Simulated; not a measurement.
# Band structure of Cu₃N

Cu₃N in the cubic space group Pm3̄m, with a = 3.807 Å. The bands below were computed with PBEsol (a plane-wave cutoff of 600 eV and 6 × 6 × 6 k-points). Dots are the computed points. Zero is the top of the valence band.

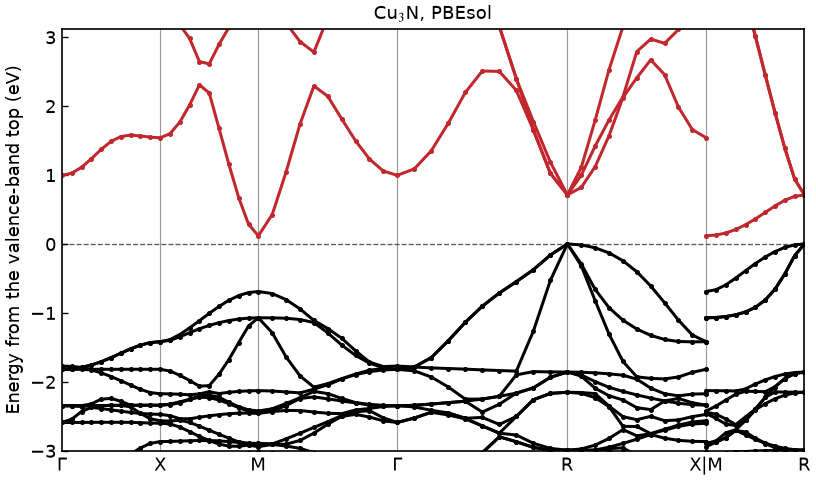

Along this path the valence-band top lies at R and the conduction-band bottom at M. That makes an indirect gap of 0.12 eV. Vertical transitions start at 0.65 eV, between M and R (about 50 % of the way from M). PBEsol as a rule gives too small a gap, so the measured one is probably larger.

| point | highest filled (eV) | lowest empty (eV) | difference (eV) |
| --- | --- | --- | --- |
| Γ | −1.77 | 1.00 | 2.77 |
| X | −1.42 | 1.54 | 2.96 |
| M | −0.69 | 0.12 | 0.81 |
| R | 0.00 | 0.71 | 0.71 |

Cost of the run (SCF, optical response and bands, PBEsol, Cu3N, 4 atoms, k-mesh 6×6×6, cutoff 600 eV, dense mesh 10×10×10): 31 s of wall time on 4 threads of AMD EPYC 7B13 (Zen 3), shared host.
